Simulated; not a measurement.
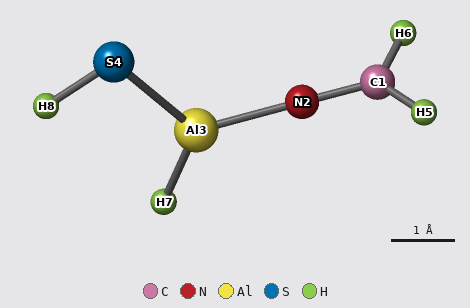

Figure 1. The input geometry (ball-and-stick view, seen at a tilt; atoms are numbered from 1 in the order of the input). Sticks mark near contacts.

## Run report: CH$_{4}$AlNS, molecular dynamics

System: CH$_{4}$AlNS, SMILES C=[N][AlH][SH].
Method: UKS BLYP/def2-SVP.

The geometry comes from this level: PBE0-D4/def2-TZVP. Figures and captions count atoms from 1; the log counts them from 0 in places.

## Input file
```yaml
crystal:
  periodic: [false, false, false]
  atoms:
    - {symbol: C, position_ang: [-0.473689, 1.945014, 0.094108]}
    - {symbol: N, position_ang: [-0.140028, 0.766120, -0.111343]}
    - {symbol: Al, position_ang: [0.336001, -0.884161, -0.404934]}
    - {symbol: S, position_ang: [0.152320, -2.275771, 1.268546]}
    - {symbol: H, position_ang: [0.235257, 2.707024, 0.454446]}
    - {symbol: H, position_ang: [-1.500928, 2.306768, -0.070463]}
    - {symbol: H, position_ang: [0.868306, -1.320034, -1.820113]}
    - {symbol: H, position_ang: [0.614959, -3.301959, 0.533854]}
basis:
  gaussian: {orbitals: def2-SVP}
magnetization: {spin_polarized: true, initial_magnetization: 0}
hamiltonian: {xc: {name: BLYP}}
md: {timestep: 0.5 fs, n_steps: 20, ensemble: nve, temperature: 500, initial_velocities: maxwell_boltzmann, seed: 237}
```

Launched with:
```bash
dft run in.yaml --threads 2 --pin off --events-out ev --progress --plain --max-ram 4352MiB
```

## Log
```
Functional definition: BLYP
  name "BLYP"
  cite "Becke, Phys. Rev. A 38, 3098 (1988) doi:10.1103/PhysRevA.38.3098"
  cite "Lee, Yang & Parr, Phys. Rev. B 37, 785 (1988) doi:10.1103/PhysRevB.37.785"
  parameter beta = 0.0042
  parameter a = 0.04918
  parameter b = 0.132
  parameter c = 0.2533
  parameter d = 0.349
  exchange = b88_x(beta = beta)
  correlation = lyp_c(a = a, b = b, c = c, d = d)
960 factors; their error is unknown
mean field evaluation 1: about -20008.1929 eV, gradient 4.3e1 eV
mean field evaluation 2: about -19962.5429 eV, gradient 9.0e1 eV
mean field evaluation 4: about -20016.3959 eV, gradient 1.1e1 eV
mean field evaluation 8: about -20017.0170 eV, gradient 5.5e-2 eV
mean field evaluation 16: about -20016.9654 eV, gradient 4.6e-5 eV
mean field -20016.96541240 eV, -735.6099109194 hartree, gradient 4.6e-5 eV, S^2 0.000000; 0 other end points of the search recorded, 0 dependent functions left out
the calculation of the forces begins
reference -20016.96573356 eV, -735.6099227217 hartree; 23, 23 occupied and 61, 61 virtual orbitals, 960 factors
md step     0: t =     0.00 fs  T =   500.0 K  F+E_penalty+E_count = -20016.96541240 eV  E_kin = 0.387780 eV  conserved = -20016.57763241 eV  (30 SCF iters)
these checks for a lower state are left out or cut short: starts, cluster_reference, orbital_swaps, neighbouring_geometries, increment
960 factors; their error is unknown
mean field -20016.96278142 eV, -735.6098142325 hartree, gradient 2.3e-5 eV, S^2 0.000000; 0 other end points of the search recorded, 0 dependent functions left out
[... from here on the field's lines of each further geometry are left out, up to the last ...]
md step     1: t =     0.50 fs  T =   496.5 K  F+E_penalty+E_count = -20016.96278142 eV  E_kin = 0.385060 eV  conserved = -20016.57772173 eV  (32 SCF iters)
md step     2: t =     1.00 fs  T =   484.5 K  F+E_penalty+E_count = -20016.95351591 eV  E_kin = 0.375768 eV  conserved = -20016.57774815 eV  (33 SCF iters)
md step     3: t =     1.50 fs  T =   463.7 K  F+E_penalty+E_count = -20016.93732362 eV  E_kin = 0.359617 eV  conserved = -20016.57770666 eV  (33 SCF iters)
md step     4: t =     2.00 fs  T =   435.0 K  F+E_penalty+E_count = -20016.91494212 eV  E_kin = 0.337331 eV  conserved = -20016.57761086 eV  (31 SCF iters)
md step     5: t =     2.50 fs  T =   400.3 K  F+E_penalty+E_count = -20016.88794673 eV  E_kin = 0.310466 eV  conserved = -20016.57748048 eV  (33 SCF iters)
md step     6: t =     3.00 fs  T =   362.5 K  F+E_penalty+E_count = -20016.85845260 eV  E_kin = 0.281118 eV  conserved = -20016.57733435 eV  (32 SCF iters)
md step     7: t =     3.50 fs  T =   324.4 K  F+E_penalty+E_count = -20016.82881860 eV  E_kin = 0.251629 eV  conserved = -20016.57718938 eV  (33 SCF iters)
md step     8: t =     4.00 fs  T =   289.2 K  F+E_penalty+E_count = -20016.80137494 eV  E_kin = 0.224313 eV  conserved = -20016.57706175 eV  (33 SCF iters)
md step     9: t =     4.50 fs  T =   259.4 K  F+E_penalty+E_count = -20016.77816000 eV  E_kin = 0.201192 eV  conserved = -20016.57696799 eV  (32 SCF iters)
md step    10: t =     5.00 fs  T =   236.9 K  F+E_penalty+E_count = -20016.76065750 eV  E_kin = 0.183734 eV  conserved = -20016.57692334 eV  (33 SCF iters)
md step    11: t =     5.50 fs  T =   222.6 K  F+E_penalty+E_count = -20016.74955682 eV  E_kin = 0.172617 eV  conserved = -20016.57693994 eV  (32 SCF iters)
md step    12: t =     6.00 fs  T =   216.1 K  F+E_penalty+E_count = -20016.74458111 eV  E_kin = 0.167560 eV  conserved = -20016.57702072 eV  (32 SCF iters)
md step    13: t =     6.50 fs  T =   215.7 K  F+E_penalty+E_count = -20016.74446036 eV  E_kin = 0.167305 eV  conserved = -20016.57715547 eV  (32 SCF iters)
md step    14: t =     7.00 fs  T =   219.0 K  F+E_penalty+E_count = -20016.74712508 eV  E_kin = 0.169810 eV  conserved = -20016.57731487 eV  (32 SCF iters)
md step    15: t =     7.50 fs  T =   222.7 K  F+E_penalty+E_count = -20016.75018684 eV  E_kin = 0.172735 eV  conserved = -20016.57745136 eV  (32 SCF iters)
md step    16: t =     8.00 fs  T =   224.6 K  F+E_penalty+E_count = -20016.75168425 eV  E_kin = 0.174175 eV  conserved = -20016.57750930 eV  (32 SCF iters)
md step    17: t =     8.50 fs  T =   223.7 K  F+E_penalty+E_count = -20016.75091826 eV  E_kin = 0.173469 eV  conserved = -20016.57744923 eV  (32 SCF iters)
md step    18: t =     9.00 fs  T =   221.4 K  F+E_penalty+E_count = -20016.74900306 eV  E_kin = 0.171724 eV  conserved = -20016.57727906 eV  (31 SCF iters)
md step    19: t =     9.50 fs  T =   221.3 K  F+E_penalty+E_count = -20016.74868173 eV  E_kin = 0.171612 eV  conserved = -20016.57706968 eV  (33 SCF iters)
the calculation of the forces begins
reference -20016.75353084 eV, -735.6021244156 hartree; 23, 23 occupied and 61, 61 virtual orbitals, 960 factors
960 factors; their error is unknown
mean field evaluation 192: about -20016.7532 eV, gradient 6.7e-4 eV
mean field -20016.75321011 eV, -735.6021126291 hartree, gradient 2.5e-5 eV, S^2 0.000000; 1 other end points of the search recorded, 0 dependent functions left out
the calculation of the forces begins
reference -20016.75353084 eV, -735.6021244156 hartree; 23, 23 occupied and 61, 61 virtual orbitals, 960 factors
md step    20: t =    10.00 fs  T =   227.3 K  F+E_penalty+E_count = -20016.75321011 eV  E_kin = 0.176279 eV  conserved = -20016.57693132 eV  (31 SCF iters)
```

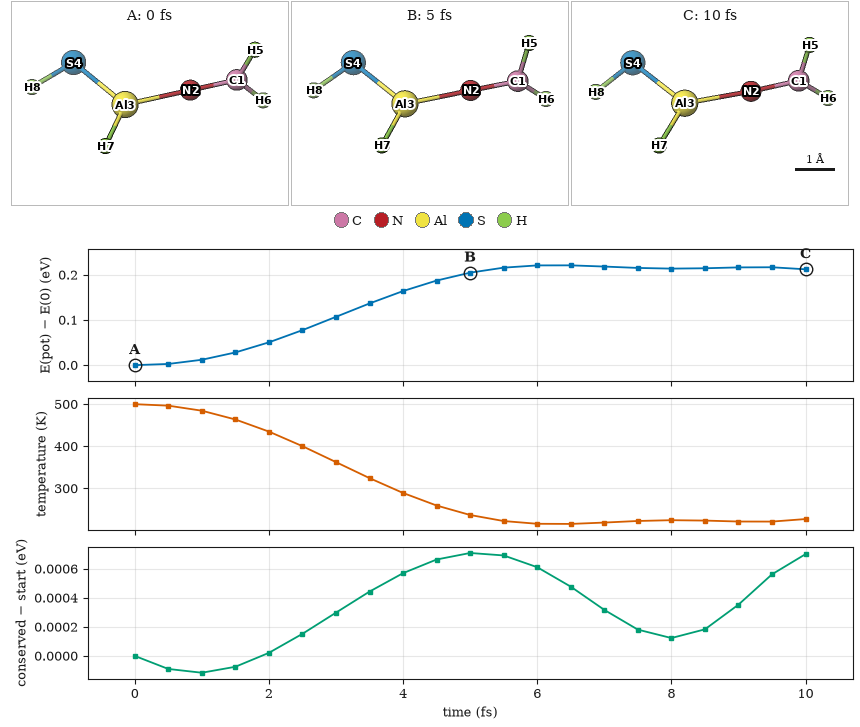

Figure 2. Frames of the molecular dynamics (ball-and-stick, seen at a tilt) above the curves, on which the letters mark them. The trajectory kept here has 21 frames over 10 fs. The temperature starts at 500 K, ranges from 216 to 500 K and averages 223 K over the second half. The potential energy ends 0.212 eV above its first value. The conserved quantity stays within 0.00082 eV. After an unweighted best fit of the last frame on the first, the root-mean-square displacement is 0.14 Å.

```
Total energy: -20016.75353084 eV, -735.6021244156 hartree
Atom 0 at    -0.470088     1.997041     0.056789 Å, force    -0.310671    -2.018822     0.590273 eV/Å
Atom 1 at    -0.160142     0.777219    -0.139238 Å, force    -0.682650     0.912630    -0.507616 eV/Å
Atom 2 at     0.332599    -0.890500    -0.365530 Å, force     0.120505     0.054138    -0.852382 eV/Å
Atom 3 at     0.162441    -2.292606     1.258710 Å, force     0.012239    -0.588898     0.475313 eV/Å
Atom 4 at     0.225122     2.565984     0.635693 Å, force     1.061335     1.546071     0.482514 eV/Å
Atom 5 at    -1.484885     2.449381    -0.039143 Å, force    -0.125870    -0.072946    -0.530149 eV/Å
Atom 6 at     0.841158    -1.495959    -1.755251 Å, force    -0.013211     0.282630     0.086564 eV/Å
Atom 7 at     0.641939    -3.196630     0.346832 Å, force    -0.061678    -0.114802     0.255483 eV/Å
Dipole moment:    -0.017927     0.317882    -0.061587 e Å
```

## Trajectory as extended XYZ (Å, eV, eV/Å), 12 of the 21 frames kept, from step=0 to step=20
```
8
Properties=species:S:1:pos:R:3:forces:R:3 step=0 time_fs=0.0 energy=-20016.96541 temperature=500.0
C    -0.4737    1.9450    0.0941   -0.1797   0.6296   0.1038
N    -0.1400    0.7661   -0.1113    0.2164  -0.7379  -0.1522
Al    0.3360   -0.8842   -0.4049    0.1792  -0.3796  -0.2968
S     0.1523   -2.2758    1.2685   -0.2038   0.1103   0.5855
H     0.2353    2.7070    0.4544    0.3598   0.5125   0.2143
H    -1.5009    2.3068   -0.0705   -0.5873   0.2941  -0.0730
H     0.8683   -1.3200   -1.8201    0.0391  -0.0110  -0.1226
H     0.6150   -3.3020    0.5339    0.1763  -0.4178  -0.2590
8
Properties=species:S:1:pos:R:3:forces:R:3 step=2 time_fs=1.0 energy=-20016.95352 temperature=484.5
C    -0.4764    1.9477    0.0851    0.5018   0.9400   0.6828
N    -0.1412    0.7689   -0.1123    0.1034  -0.9137  -0.3365
Al    0.3355   -0.8845   -0.4003    0.1270  -0.2828  -0.2752
S     0.1534   -2.2770    1.2670   -0.2057   0.0804   0.6285
H     0.2697    2.6809    0.4972   -0.2327   0.2678  -0.1177
H    -1.5041    2.3152   -0.0569   -0.5388   0.3509  -0.1475
H     0.8625   -1.3404   -1.8062    0.0677  -0.0050  -0.1839
H     0.6178   -3.2866    0.5113    0.1773  -0.4376  -0.2505
8
Properties=species:S:1:pos:R:3:forces:R:3 step=4 time_fs=2.0 energy=-20016.91494 temperature=435.0
C    -0.4788    1.9511    0.0766    0.9909   1.1428   1.2146
N    -0.1423    0.7710   -0.1136   -0.0406  -0.9367  -0.4889
Al    0.3351   -0.8850   -0.3959    0.0896  -0.2112  -0.2799
S     0.1544   -2.2781    1.2656   -0.1567  -0.0582   0.5873
H     0.3020    2.6573    0.5389   -0.7874   0.0797  -0.4635
H    -1.5122    2.3268   -0.0447   -0.3096   0.3229  -0.1894
H     0.8573   -1.3608   -1.7941    0.0867   0.0075  -0.2221
H     0.6223   -3.2754    0.4864    0.1271  -0.3467  -0.1581
8
Properties=species:S:1:pos:R:3:forces:R:3 step=5 time_fs=2.5 energy=-20016.88795 temperature=400.3
C    -0.4797    1.9532    0.0728    1.1371   1.1777   1.4399
N    -0.1428    0.7719   -0.1143   -0.1201  -0.8943  -0.5512
Al    0.3349   -0.8853   -0.3937    0.0771  -0.1848  -0.2936
S     0.1548   -2.2787    1.2650   -0.1176  -0.1572   0.5406
H     0.3156    2.6459    0.5583   -1.0084   0.0313  -0.6153
H    -1.5176    2.3339   -0.0393   -0.1472   0.2811  -0.2035
H     0.8550   -1.3710   -1.7888    0.0920   0.0169  -0.2308
H     0.6251   -3.2711    0.4733    0.0872  -0.2708  -0.0861
8
Properties=species:S:1:pos:R:3:forces:R:3 step=7 time_fs=3.5 energy=-20016.82882 temperature=324.4
C    -0.4808    1.9580    0.0659    1.2539   1.1084   1.7891
N    -0.1440    0.7731   -0.1161   -0.2842  -0.7216  -0.6476
Al    0.3345   -0.8858   -0.3893    0.0636  -0.1476  -0.3433
S     0.1558   -2.2799    1.2639   -0.0248  -0.3811   0.4177
H     0.3352    2.6233    0.5923   -1.3029   0.0276  -0.8469
H    -1.5290    2.3498   -0.0300    0.2080   0.1633  -0.2289
H     0.8510   -1.3912   -1.7798    0.0940   0.0427  -0.2270
H     0.6311   -3.2642    0.4467   -0.0076  -0.0917   0.0868
8
Properties=species:S:1:pos:R:3:forces:R:3 step=9 time_fs=4.5 energy=-20016.77816 temperature=259.4
C    -0.4809    1.9637    0.0604    1.1963   0.8709   1.9942
N    -0.1454    0.7738   -0.1183   -0.4411  -0.4679  -0.7090
Al    0.3341   -0.8864   -0.3851    0.0635  -0.1255  -0.4186
S     0.1567   -2.2813    1.2629    0.0669  -0.5958   0.2892
H     0.3425    2.6011    0.6182   -1.3899   0.1294  -0.9631
H    -1.5384    2.3673   -0.0228    0.5204   0.0318  -0.2590
H     0.8480   -1.4110   -1.7731    0.0856   0.0771  -0.1971
H     0.6371   -3.2583    0.4209   -0.1016   0.0800   0.2635
8
Properties=species:S:1:pos:R:3:forces:R:3 step=11 time_fs=5.5 energy=-20016.74956 temperature=222.6
C    -0.4801    1.9701    0.0566    1.0151   0.4885   2.0430
N    -0.1470    0.7742   -0.1210   -0.5754  -0.1761  -0.7388
Al    0.3338   -0.8871   -0.3811    0.0728  -0.1100  -0.5111
S     0.1576   -2.2828    1.2620    0.1375  -0.7617   0.1900
H     0.3365    2.5801    0.6351   -1.2639   0.3189  -0.9462
H    -1.5428    2.3852   -0.0181    0.7193  -0.0822  -0.2974
H     0.8458   -1.4300   -1.7682    0.0694   0.1180  -0.1475
H     0.6421   -3.2516    0.3976   -0.1748   0.2045   0.4080
8
Properties=species:S:1:pos:R:3:forces:R:3 step=13 time_fs=6.5 energy=-20016.74446 temperature=215.7
C    -0.4784    1.9768    0.0544    0.7238  -0.0235   1.9145
N    -0.1491    0.7744   -0.1242   -0.6750   0.1194  -0.7391
Al    0.3334   -0.8878   -0.3772    0.0870  -0.0929  -0.6094
S     0.1586   -2.2845    1.2612    0.1749  -0.8561   0.1430
H     0.3186    2.5622    0.6429   -0.9150   0.5911  -0.7746
H    -1.5405    2.4022   -0.0163    0.7706  -0.1594  -0.3434
H     0.8442   -1.4480   -1.7647    0.0488   0.1618  -0.0869
H     0.6454   -3.2429    0.3782   -0.2150   0.2596   0.4959
8
Properties=species:S:1:pos:R:3:forces:R:3 step=15 time_fs=7.5 energy=-20016.75019 temperature=222.7
C    -0.4762    1.9836    0.0537    0.3336  -0.6470   1.5970
N    -0.1516    0.7748   -0.1279   -0.7326   0.3962  -0.7097
Al    0.3332   -0.8886   -0.3735    0.1019  -0.0678  -0.7023
S     0.1597   -2.2865    1.2604    0.1735  -0.8704   0.1601
H     0.2921    2.5500    0.6435   -0.3528   0.9367  -0.4394
H    -1.5309    2.4178   -0.0178    0.6657  -0.1896  -0.3951
H     0.8431   -1.4643   -1.7620    0.0271   0.2044  -0.0246
H     0.6468   -3.2319    0.3636   -0.2164   0.2374   0.5140
8
Properties=species:S:1:pos:R:3:forces:R:3 step=16 time_fs=8.0 energy=-20016.75168 temperature=224.6
C    -0.4749    1.9868    0.0539    0.1217  -0.9837   1.3793
N    -0.1531    0.7751   -0.1300   -0.7445   0.5231  -0.6837
Al    0.3330   -0.8890   -0.3718    0.1086  -0.0506  -0.7435
S     0.1602   -2.2876    1.2600    0.1580  -0.8476   0.1938
H     0.2772    2.5471    0.6419   -0.0158   1.1230  -0.2233
H    -1.5237    2.4249   -0.0199    0.5576  -0.1861  -0.4224
H     0.8427   -1.4718   -1.7608    0.0169   0.2241   0.0044
H     0.6466   -3.2254    0.3581   -0.2023   0.1978   0.4954
8
Properties=species:S:1:pos:R:3:forces:R:3 step=18 time_fs=9.0 energy=-20016.74900 temperature=221.4
C    -0.4724    1.9926    0.0550   -0.2321  -1.6203   0.9128
N    -0.1564    0.7759   -0.1344   -0.7348   0.7457  -0.6089
Al    0.3328   -0.8897   -0.3685    0.1180  -0.0056  -0.8105
S     0.1613   -2.2900    1.2593    0.0997  -0.7472   0.3088
H     0.2482    2.5497    0.6378    0.6472   1.4470   0.2173
H    -1.5054    2.4378   -0.0272    0.2495  -0.1450  -0.4781
H     0.8419   -1.4851   -1.7583   -0.0008   0.2580   0.0536
H     0.6450   -3.2113    0.3505   -0.1467   0.0674   0.4050
8
Properties=species:S:1:pos:R:3:forces:R:3 step=20 time_fs=10.0 energy=-20016.75321 temperature=227.3
C    -0.4701    1.9970    0.0568   -0.3107  -2.0188   0.5903
N    -0.1601    0.7772   -0.1392   -0.6826   0.9126  -0.5076
Al    0.3326   -0.8905   -0.3655    0.1205   0.0541  -0.8524
S     0.1624   -2.2926    1.2587    0.0122  -0.5889   0.4753
H     0.2251    2.5660    0.6357    1.0613   1.5461   0.4825
H    -1.4849    2.4494   -0.0391   -0.1259  -0.0729  -0.5301
H     0.8412   -1.4960   -1.7553   -0.0132   0.2826   0.0866
H     0.6419   -3.1966    0.3468   -0.0617  -0.1148   0.2555
```

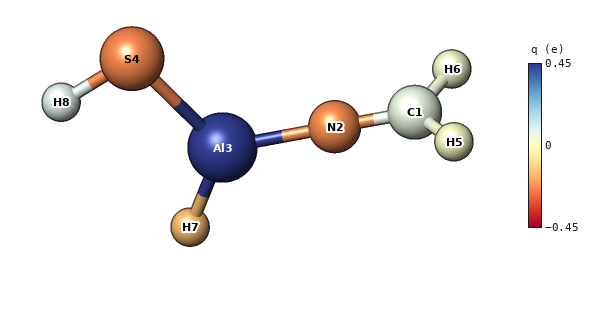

Figure 3. Mulliken charges, as the colour of each atom (ball-and-stick view, seen at a tilt; atoms are numbered from 1 in the order of the input). By element: C +0.06, N −0.22, Al +0.43, S −0.23 and H −0.15 to +0.07 e.

## Results in brief

```csv
quantity,value
outcome,finished
mean temperature over the second half,223 K
trajectory,"20 steps, 10 fs"
ensemble,nve
temperature in the input,500 K
time step,0.5 fs
potential energy (last step),−20016.7535 eV
SCF solution under orbital rotations (last step),stable
largest force (length of the vector) (last step),2.126 eV/Å
dipole moment (last step),1.56 D
hardware,"2 threads of AMD EPYC, 23 GiB of memory available, shared host"
wall time,31 s (CPU time 59 s)
peak memory,0.16 GiB
```

## Remarks

So short a trajectory is not equilibrated.
